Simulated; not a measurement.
# CsBr: phonon dispersion

CsBr, cubic, space group Pm3̄m (No. 221); a = 4.389 Å. Frequencies computed with PBE by density-functional perturbation theory on 4 × 4 × 4 wavevectors (a plane-wave cutoff of 420 eV and 8 × 8 × 8 k-points), at the computed lattice constants. The density of states is smoothed a little.

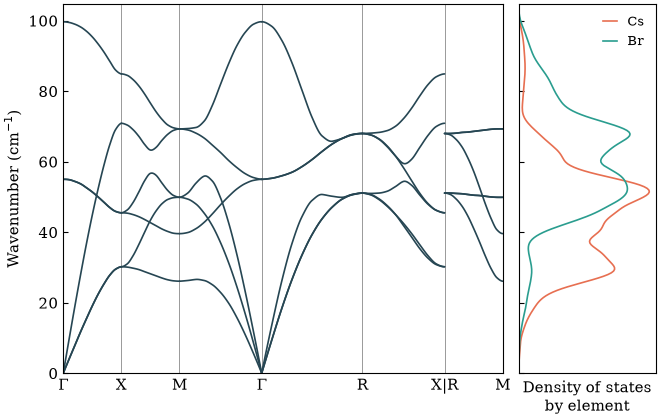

With two atoms in the primitive cell there are six branches, three of them acoustic. In the lowest 30 % of the frequency range Cs has 80 % of the density of states, in the highest quarter Br has 82 %. The slopes of the acoustic branches next to Γ give speeds of sound towards X of 1.1 km/s for the two transverse waves and 2.5 km/s for the longitudinal one. Along Γ–X, for example, the two lowest branches coincide: they are the transverse acoustic pair, which reaches 30.2 cm⁻¹ at X. The zero-point energy comes to 9.7 meV per atom. The LO–TO splitting is included. It puts the highest mode at Γ, approached from X, at 99.7 cm⁻¹; without it all modes there would lie at 55.0 cm⁻¹ or below.

Cost of the run (DFPT phonons, PBE, CsBr, 2 atoms, k-mesh 8×8×8, cutoff 420 eV, q-mesh 4×4×4): 1.9 min of wall time on 4 threads of Arm Neoverse V1, shared host.
